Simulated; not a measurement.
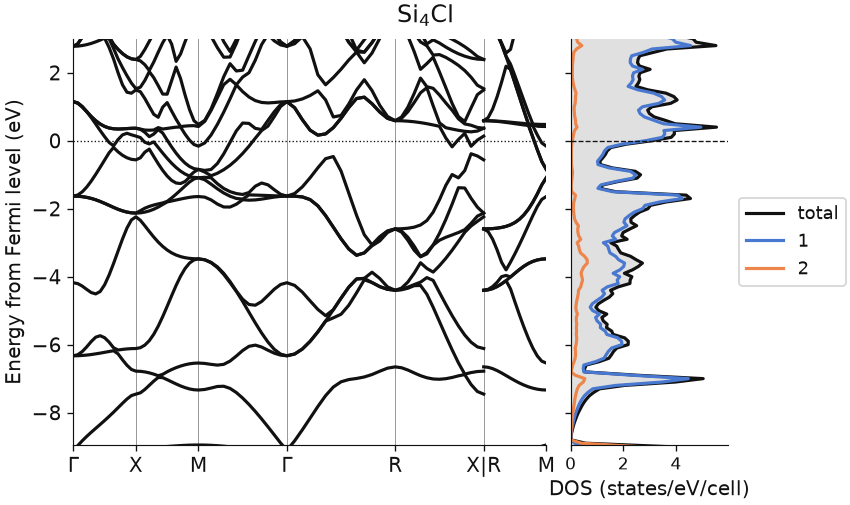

Band structure and density of states. Energies are counted from the Fermi level. The partial curves are projected on Löwdin-orthogonalised atomic shells.

System: Si4Cl, space group Pm-3m (No. 221), 5 atoms in the cell; a = 4.73 Å, b = 4.73 Å, c = 4.73 Å, α = 90.00°, β = 90.00°, γ = 90.00°.

Level of theory: DFT PBE, scalar-relativistic, plane waves, PAW, no spin polarisation, 8×8×8 k mesh, 420 eV cutoff, Gaussian smearing of 0.1 eV.

**Assign each number in the legend. The candidates: Cl, Si.**

1 is Si; 2 is Cl.

**Metal, semiconductor or insulator?**

A metal: 3 bands cross the Fermi level along this path.

The structure is an invented one, so it need not be a known or stable phase. The electron count is odd and the run has no spin polarisation, so a magnetic state may lie lower.

The PBE single point behind this (5 atoms in its input) took 38 s of wall time on one thread of Intel Xeon 6975P-C (Granite Rapids), with a peak memory of 0.44 GiB. The host was shared with other jobs. The program was a development build.
